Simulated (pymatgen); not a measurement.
# Diffraction lines of Fe₃P

Fe₃P is tetragonal, space group I4̄ (No. 82). This is a computed pattern, not a measured one: kinematic X-ray intensities for Cu Kα₁ radiation (1.5406 Å) from 5° to 45°, with the atoms at rest and neutral spherical atoms. Lines under 1 % of the strongest are left out.

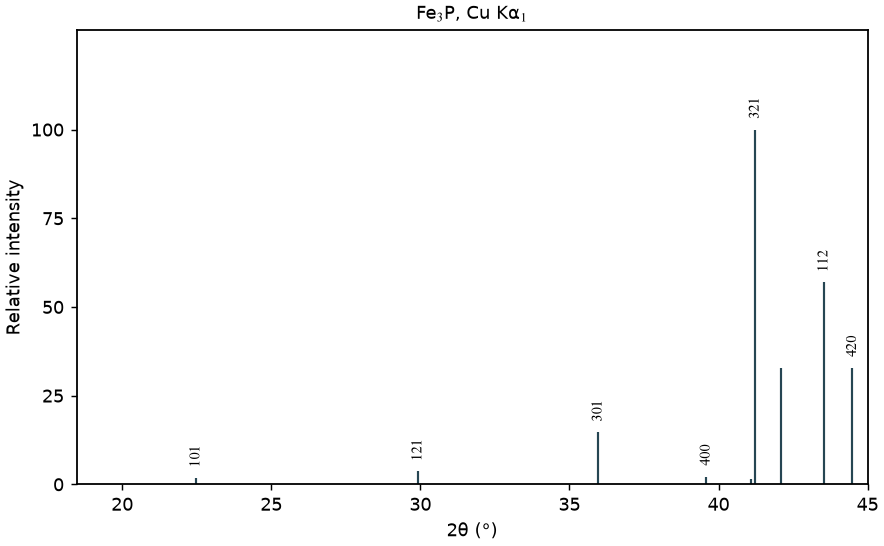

**What d belongs to the highest line, at 2θ = 41.23°?** d = λ / (2 sin θ) = 1.5406 / (2 × sin 20.615°) = 2.188 Å; the planes are (321).

**Where would the line at 42.10° stand with Mo Kα radiation (0.71073 Å)?** The spacing stays at 2.145 Å, so sin θ = 0.71073 / (2 × 2.145) = 0.1657 and 2θ = 19.1°.

**How many lines reach a fifth of the strongest?** Four: at 41.2°, 42.1°, 43.5° and 44.5°.

**(420) stands at 44.49° and (002) at 41.09°. What are a and c of this tetragonal cell?** (420) gives a = d√(h² + k²) = 2.035 × 4.472 = 9.10 Å; (002) gives c = 2d = 2 × 2.195 = 4.39 Å.

Measured cost: 1.3 s on 1 thread of Arm Neoverse V2, shared host (pymatgen, X-ray powder pattern, Fe3P).
